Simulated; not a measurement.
# Relaxation around a Li interstitial in Li₃VO₄

A Li interstitial in Li₃VO₄, a crystal with space group Pmn2₁: neutral, in a supercell of 65 atoms whose total spin moment was set to 1 μB. The atoms were relaxed with PBEsol.

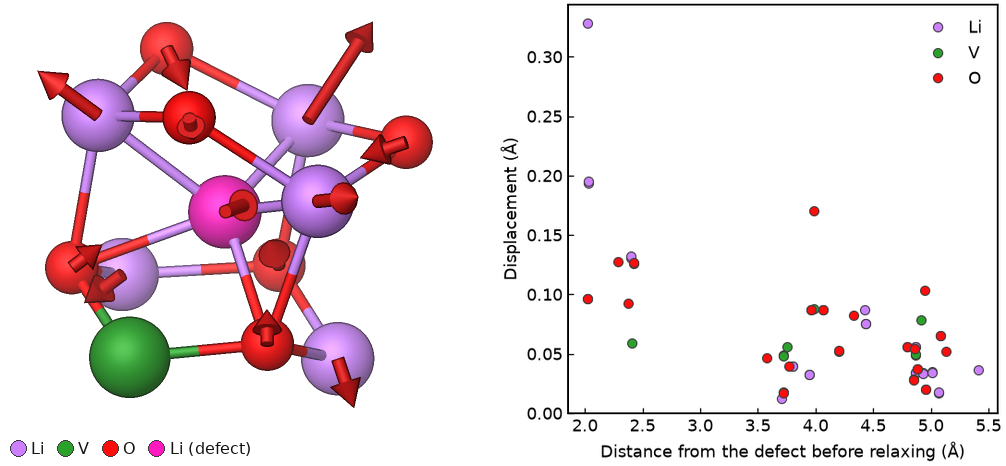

Left: the surroundings of the defect before relaxing, with arrows 5 times as long as the displacements. Right: how far each other atom moves.

The nearest neighbours of the Li atom are three Li and two O. Their distance from it grows from 2.03 to 2.17 Å on average. They don't all do so alike: afterwards they lie between 2.02 and 2.31 Å away. Four O from farther out come as near as that, 2.01–2.42 Å away. Li itself leaves the site's centre by 0.17 Å. The largest displacement of another atom is 0.33 Å; beyond 4.8 Å, half the shortest distance between a defect and its periodic image, no atom moves by more than 0.11 Å.

Measured cost: 2.3 min on 4 threads of Arm Neoverse V2, shared host (relaxation of atoms, PBEsol, spin-polarised, Li25V8O32, 65 atoms, k-mesh 1×1×1, cutoff 420 eV).
